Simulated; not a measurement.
**CO2: geometry relaxation**

System: CO2.
Method: RKS PBE0-D4/def2-TZVP.

Figures and captions count atoms from 1; the log counts them from 0 in places.

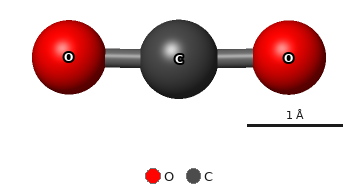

The input geometry (ball-and-stick view, seen on its broad side). Bond lengths as drawn: C–O 1.16 Å.

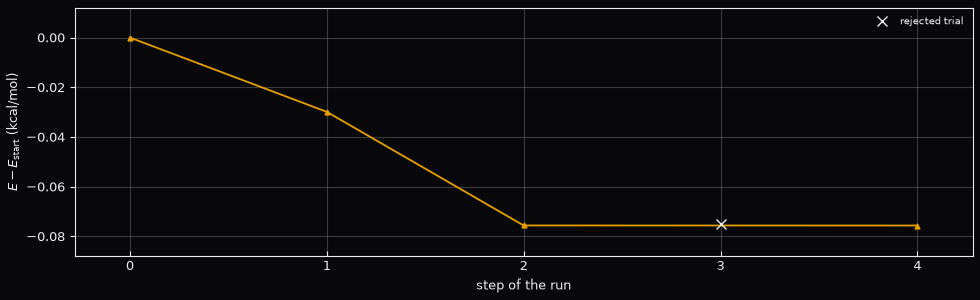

Progress of the relaxation, step by step (the first geometry is step 0 here and step 1 in the log). C2 moves most after the best rigid fit: 0.013 Å. Largest moves by element: C 0.013 Å, O 0.007 Å. After 4 geometry steps the energy has fallen by 0.08 kcal/mol. Largest force component: 0.41 eV/Å at the start, 0.00025 eV/Å at the end. The line search rejected the trial step at point 3 (counted from 0) and went back. (Atoms are counted from 1 in the order of the input.)

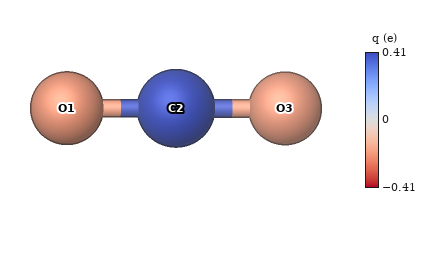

Mulliken charges, as the colour of each atom (ball-and-stick view, seen on its broad side; atoms are numbered from 1 in the order of the input; Mulliken charges depend strongly on the basis). By element: O −0.20 and C +0.39 e.

The input that produced these results follows, with the program's output.

### Input file
```yaml
crystal:
  periodic: [false, false, false]
  atoms:
    - {symbol: O, position_ang: [0.806782, 0.709451, 2.444735]}
    - {symbol: C, position_ang: [-0.108835, 0.188603, 1.970922]}
    - {symbol: O, position_ang: [-1.043216, -0.337424, 1.531479]}
basis:
  gaussian: {orbitals: def2-TZVP}
hamiltonian: {xc: pbe0, dispersion: d4}
relax: {f_tol: 0.005, max_steps: 200}
```

Command:
```bash
dft run in.yaml --threads 4 --pin off --events-out ev --progress --plain --max-ram 9574MiB
```

### The program's output
```
Functional definition: PBE0
  name "PBE0"
  cite "Adamo & Barone, J. Chem. Phys. 110, 6158 (1999) doi:10.1063/1.478522"
  cite "Perdew, Burke & Ernzerhof, Phys. Rev. Lett. 77, 3865 (1996) doi:10.1103/PhysRevLett.77.3865"
  parent pbe
  parameter a = 0.25
  parameter kappa = 0.804
  parameter beta = 0.06672455060314922
  exchange = (1 - a)*pbe_x(kappa = kappa, mu = beta*pi^2/3) + a*exact_x
  correlation = pbe_c(beta = beta)
482 factors; their error is unknown
mean field evaluation 1: about -5125.1437 eV, gradient 4.7e1 eV
mean field evaluation 2: about -5121.0700 eV, gradient 7.0e1 eV
mean field evaluation 4: about -5128.4102 eV, gradient 7.6e-1 eV
mean field evaluation 8: about -5128.4124 eV, gradient 7.2e-3 eV
mean field evaluation 16: about -5128.4332 eV, gradient 3.7e-6 eV
mean field -5128.43315209 eV, -188.4664421625 hartree, gradient 3.7e-6 eV, S^2 0.000000; 0 other end points of the search recorded, 0 dependent functions left out
the calculation of the forces begins
reference -5128.43316701 eV, -188.4664427108 hartree; 11, 11 occupied and 82, 82 virtual orbitals, 482 factors
relax step   1: F+E_penalty+E_count = -5128.45490341 eV  Δ(F+E_penalty+E_count) = +0.000e0 eV  max|allowed force component| = 4.114e-1 eV/Å  Δτ_max = 0.0000 Å  (26 SCF iters, accepted)
these checks for a lower state are left out or cut short: starts, cluster_reference, orbital_swaps, neighbouring_geometries, increment
482 factors; their error is unknown
mean field -5128.43444735 eV, -188.4664897626 hartree, gradient 2.2e-5 eV, S^2 0.000000; 0 other end points of the search recorded, 0 dependent functions left out
the calculation of the forces begins
reference -5128.43446227 eV, -188.4664903109 hartree; 11, 11 occupied and 82, 82 virtual orbitals, 482 factors
relax step   2: F+E_penalty+E_count = -5128.45619881 eV  Δ(F+E_penalty+E_count) = -1.295e-3 eV  max|allowed force component| = 2.001e-1 eV/Å  Δτ_max = 0.0026 Å  (29 SCF iters, accepted)
these checks for a lower state are left out or cut short: starts, cluster_reference, orbital_swaps, neighbouring_geometries, increment
482 factors; their error is unknown
mean field evaluation 32: about -5128.4364 eV, gradient 2.2e-5 eV
mean field -5128.43643012 eV, -188.4665626278 hartree, gradient 2.2e-5 eV, S^2 0.000000; 0 other end points of the search recorded, 0 dependent functions left out
the calculation of the forces begins
reference -5128.43644504 eV, -188.4665631762 hartree; 11, 11 occupied and 82, 82 virtual orbitals, 482 factors
relax step   3: F+E_penalty+E_count = -5128.45818170 eV  Δ(F+E_penalty+E_count) = -1.983e-3 eV  max|allowed force component| = 1.089e-2 eV/Å  Δτ_max = 0.0107 Å  (29 SCF iters, accepted)
these checks for a lower state are left out or cut short: starts, cluster_reference, orbital_swaps, neighbouring_geometries, increment
482 factors; their error is unknown
mean field -5128.43640683 eV, -188.4665617720 hartree, gradient 2.4e-5 eV, S^2 0.000000; 0 other end points of the search recorded, 0 dependent functions left out
the calculation of the forces begins
reference -5128.43642176 eV, -188.4665623204 hartree; 11, 11 occupied and 82, 82 virtual orbitals, 482 factors
relax step   4: F+E_penalty+E_count = -5128.45815709 eV  Δ(F+E_penalty+E_count) = +2.462e-5 eV  max|allowed force component| = 4.457e-2 eV/Å  Δτ_max = 0.0006 Å  (28 SCF iters, rejected (line search))
these checks for a lower state are left out or cut short: starts, cluster_reference, orbital_swaps, neighbouring_geometries, increment
482 factors; their error is unknown
mean field -5128.43643154 eV, -188.4665626801 hartree, gradient 2.3e-5 eV, S^2 0.000000; 0 other end points of the search recorded, 0 dependent functions left out
the calculation of the forces begins
reference -5128.43644647 eV, -188.4665632285 hartree; 11, 11 occupied and 82, 82 virtual orbitals, 482 factors
relax step   5: F+E_penalty+E_count = -5128.45818289 eV  Δ(F+E_penalty+E_count) = -1.193e-6 eV  max|allowed force component| = 2.495e-4 eV/Å  Δτ_max = 0.0001 Å  (28 SCF iters, accepted)
482 factors; their error is unknown
mean field evaluation 64: about -5128.4364 eV, gradient 1.9e-3 eV
mean field -5128.43643154 eV, -188.4665626801 hartree, gradient 2.2e-5 eV, S^2 0.000000; 1 other end points of the search recorded, 0 dependent functions left out
the calculation of the forces begins
reference -5128.43644647 eV, -188.4665632285 hartree; 11, 11 occupied and 82, 82 virtual orbitals, 482 factors
Total energy: -5128.45819782 eV, -188.4673625760 hartree
Atom 0 at     0.809920     0.710321     2.439016 Å, force    -0.000135    -0.000077    -0.000070 eV/Å
Atom 1 at    -0.115090     0.186876     1.982378 Å, force     0.000250     0.000142     0.000131 eV/Å
Atom 2 at    -1.040098    -0.336567     1.525742 Å, force    -0.000115    -0.000066    -0.000061 eV/Å
Dipole moment:    -0.000003    -0.000002    -0.000002 e Å
```

### Trajectory as extended XYZ (Å, eV, eV/Å), 5 frames, from step=1 to step=5
```
3
Properties=species:S:1:pos:R:3:forces:R:3 step=1 energy=-5128.45490
O     0.8068    0.7095    2.4447    0.1969   0.0912  -0.0654
C    -0.1088    0.1886    1.9709   -0.4114  -0.1915   0.1284
O    -1.0432   -0.3374    1.5315    0.2145   0.1003  -0.0630
3
Properties=species:S:1:pos:R:3:forces:R:3 step=2 energy=-5128.45620
O     0.8076    0.7098    2.4439    0.0716   0.0236  -0.1001
C    -0.1106    0.1879    1.9727   -0.1451  -0.0483   0.2001
O    -1.0423   -0.3371    1.5306    0.0735   0.0246  -0.1000
3
Properties=species:S:1:pos:R:3:forces:R:3 step=3 energy=-5128.45818
O     0.8098    0.7103    2.4390    0.0074   0.0042   0.0035
C    -0.1151    0.1869    1.9824    0.0035   0.0020   0.0019
O    -1.0400   -0.3365    1.5258   -0.0109  -0.0062  -0.0055
3
Properties=species:S:1:pos:R:3:forces:R:3 step=4 energy=-5128.45816 accepted=F
O     0.8103    0.7105    2.4392   -0.0446  -0.0252  -0.0221
C    -0.1151    0.1869    1.9824    0.0026   0.0015   0.0014
O    -1.0405   -0.3368    1.5256    0.0419   0.0237   0.0206
3
Properties=species:S:1:pos:R:3:forces:R:3 step=5 energy=-5128.45818
O     0.8099    0.7103    2.4390   -0.0001  -0.0001  -0.0001
C    -0.1151    0.1869    1.9824    0.0002   0.0001   0.0001
O    -1.0401   -0.3366    1.5257   -0.0001  -0.0001  -0.0001
```

### Results in brief

| quantity | value |
| --- | --- |
| outcome | converged |
| total energy | −5128.4582 eV |
| mean-field energy | −5128.4364 eV |
| dispersion energy | −0.0218 eV |
| SCF solution under orbital rotations | stable |
| largest force (length of the vector) at the end | under 0.001 eV/Å |
| dipole moment | 0.00 D |
| hardware | 4 threads of Arm Neoverse V1, 23 GiB of memory available, shared host |
| wall time | 2 s (CPU time 6.8 s) |
| peak memory | 0.44 GiB |
